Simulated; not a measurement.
# ZrO2 (Pca2_1):Te_O, thermodynamic levels from a 96-atom cell, part 2 of 2

Aim: at which Fermi levels does Te_O in ZrO2 (Pca2_1) change its charge? The model is a cell of 96 host atoms with 1 O taken out and 1 Te put in.

Place-levels on PBEsol runs: charge-transition levels and formation energies with image-charge correction and potential alignment at the atomic sites; PAW set soft_1.

So far. Step 3 (Levels against the band edges, PBEsol): Under PBEsol the gap is 3.86 eV, (+1/0) 1.78, (0/−1) 3.57 eV.

**3. Levels against the band edges, PBEsol (continued)**

Limit set by the element alone; other compounds of these elements are not counted. Chemical potentials from the elements' reference states: Zr 0.00 eV, O -5.26 eV, Te 0.00 eV. Formation energies (Zr-rich), with the Fermi level at the valence top and at the conduction bottom (gap 3.86 eV):

```csv
charge,at valence top (eV),at conduction bottom (eV),correction included (eV)
+1,3.31,7.18,0.33
0,5.09,5.09,0.00
−1,8.67,4.80,-0.24
```

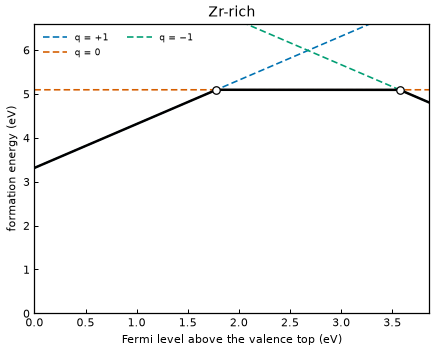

Formation energy against Fermi level; the thick line follows the lowest charge state and circles mark the transition levels.

**4. The same at the relaxations' own k-points**

The relaxations' own energies give the levels at their sampling, for comparison.

File levels.relax_mesh.yaml:

```yaml
host:
  run: host.relax.run
  levels_from: { run: edges.relax.run }
states: [qm1_M1.relax.run, q0.relax.run, qp1_M1.relax.run]
chemical_potentials:
  O:
    energy: -558.291301
    dataset: <sha256 of the dataset>
  Te:
    energy: -6901.600714
    dataset: <sha256 of the dataset>
```

On the command line:

```sh
$ dft place-levels levels.relax_mesh.yaml -- --threads 8 --pin off --max-ram 22609MiB
```

Numbers of over 12 decimals in the logs are rounded to 6 here.

Output:

```text
(+1/0) 1.778 eV above the valence edge, 2.084 eV under the conduction edge
(0/-1) 3.576 eV above the valence edge, 0.287 eV under the conduction edge
formation energy of charge +1: +8.561 eV with the Fermi level at the valence edge
formation energy of charge 0: +10.339 eV with the Fermi level at the valence edge
formation energy of charge -1: +13.915 eV with the Fermi level at the valence edge
  edges by pbesol of host.levels_from (edges.relax.run), its mesh sampled to repeats of 26.28 Å (the valence edge +0.122 eV and the conduction edge -0.041 eV from those of the host's own run), gap 3.863 eV; the host is sampled to repeats of 11.39 Å
[... the lines on each state left out ...]
```

The job ended after 0.14 s (8 threads of Arm Neoverse V2, shared host).

Levels between neighbouring charges, in eV above the valence top:

```csv
,gap (eV),(+1/0),(0/−1)
"one point at (¼, ¼, ¼)",3.86,1.78,3.58
a 2×2×2 shifted mesh,3.86,1.78,3.57
```

Going from one point at (¼, ¼, ¼) to a 2×2×2 shifted mesh moves the levels that carry no band-filling term by up to 0.00 eV and formation energies against the elements by up to 0.01 eV.

**5. Levels against the band edges, r2SCAN**

r2SCAN on the same structure is run to see how far the result rests on the functional, though not on the errors that semilocal functionals share; the sampling changes too, to one point at (¼, ¼, ¼), so differences hold both changes.

File qm1_M1.r2scan/input.yaml:

```yaml
crystal:
  checkpoint: "../qm1_M1.relax.run"
  host: checkpoint
total_charge: -1
basis:
  ecutwfc: 500
  xc_grid: 2
hamiltonian:
  xc: r2scan
  pseudopotentials: { kind: paw, paw: { folder: soft_1 } }
kpoints:
  mp_grid: { grid: [1, 1, 1], shift: [0.25, 0.25, 0.25] }
magnetization:
  spin_polarized: true
  initial_magnetization: 1
  spin_locking: { lock_magnetization: hard }
scf:
  occupations: { method: fermi_dirac, width: 0.01 }
  max_iter: 100
output:
  forces: true
  eigenvalues: true
  charged_corrections:
    epsilon: [5.41, 5.73, 5.43]
    static_epsilon: [22.67, 29.02, 27.41]
    defect_position: [0.268601, 0.730942, 0.500039]
checkpoint:
  write: "../qm1_M1.r2scan.run"
  compress: false
  write_wavefunctions: false
  write_every: 100000
```

Elapsed: 2 min, on 8 threads; peak memory 6.4 GiB; 16 min of CPU time.

File levels.r2scan.yaml:

```yaml
host:
  run: host.r2scan.run
  levels_from: { run: edges.r2scan.run }
states: [qm1_M1.r2scan.run, q0.r2scan.run, qp1_M1.r2scan.run]
geometry_from:
  qm1_M1.r2scan.run: qm1_M1.relax.run
  q0.r2scan.run: q0.relax.run
  qp1_M1.r2scan.run: qp1_M1.relax.run
  host.r2scan.run: host.relax.run
chemical_potentials:
  O:
    energy: -565.989614
    dataset: <sha256 of the dataset>
  Te:
    energy: -6994.903559
    dataset: <sha256 of the dataset>
```

On the command line:

```sh
$ dft place-levels levels.r2scan.yaml -- --threads 8 --pin off --max-ram 22609MiB
```

Output:

```text
(+1/0) 2.073 eV above the valence edge, 2.367 eV under the conduction edge
(0/-1) 4.007 eV above the valence edge, 0.432 eV under the conduction edge
formation energy of charge +1: +9.460 eV with the Fermi level at the valence edge
formation energy of charge 0: +11.533 eV with the Fermi level at the valence edge
formation energy of charge -1: +15.540 eV with the Fermi level at the valence edge
  edges by r2scan of host.levels_from (edges.r2scan.run), its mesh sampled to repeats of 26.28 Å (the valence edge +0.119 eV and the conduction edge -0.039 eV from those of the host's own run), gap 4.440 eV; the host is sampled to repeats of 11.39 Å
[... the lines on each state left out ...]
```

Wall time 0.23 s (8 threads).

Under r2SCAN the gap is 4.44 eV, (+1/0) 2.07, (0/−1) 4.01 eV.

**6. Side by side**

Levels between neighbouring charges, in eV above each run's own valence top:

```csv
,gap (eV),(+1/0),(0/−1),CPU time a state at this stage (restarts are quicker than cold starts)
"PBEsol, 2×2×2 shifted mesh",3.86,1.78,3.57,31 min
"r2SCAN on PBEsol structures, (¼, ¼, ¼)",4.44,2.07,4.01,12 min
```

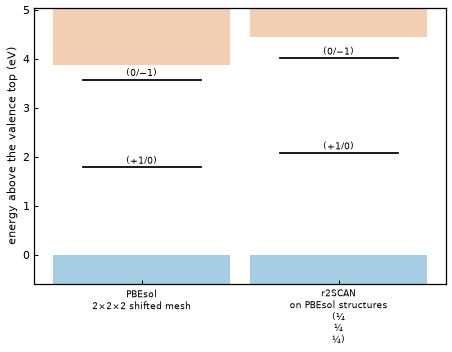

Levels between stable charges at each rung, each against its own band edges (shaded).

**7. Results**

- gap of the host: 3.86 eV (PBEsol)
- level (plus 1/0): 1.78 eV above the valence top
- level (0/minus 1): 3.57 eV above the valence top
- lowest of the charges placed, just above the valence top (0.02 eV): +1
- lowest of the charges placed, just below the conduction bottom (0.02 eV): −1
- lowest formation energy at mid-gap of the charges run, O-rich: 10.35 eV
- lowest formation energy at mid-gap of the charges run, Zr-rich: 5.09 eV

Of the charges placed (−1, 0 and +1), the lowest changes at 1.78 eV (+1/0) and 3.57 eV (0/−1) above the valence top, in a gap of 3.86 eV. Charges above +1 and below −1 were not placed, so these runs say nothing of levels that involve them. States placed: +1 at 1 μB; 0 at 0 μB; −1 at 1 μB. Other spin states or structures, where not listed, weren't placed. Te is taken at its element; compounds, which aren't counted here, bound the chemical potentials and would shift these formation energies. Going from one point at (¼, ¼, ¼) to a 2×2×2 shifted mesh moves the levels that carry no band-filling term by up to 0.00 eV and formation energies against the elements by up to 0.01 eV. What this leaves open: PBEsol makes the gap too small and tends to spread out bound carriers; where a gas molecule sets a chemical potential or the host's formation energy, its binding is uncorrected; spin–orbit coupling, which can matter with heavy atoms, is left out.

[Logs are printed without paths, hosts, clocks, repeated set-up lines and the standing remarks that a program may print on its own settings, such as how far it seeks lower states.]

[Hosts, paths, dates, database ids (printed as entryN), source tags and the programs' standing remarks are cut or masked in the printed files.]

[Where a table of states has a column of steps, it counts the stored structures, which are thinned; the runs took as many ionic steps or more.]

[A defect's name tells the site on which it was built; relaxed atoms can leave that site.]

[For some hosts the program warned that the k-mesh of the response run may be too coarse for force constants and the static dielectric constant; such warnings are not shown here.]
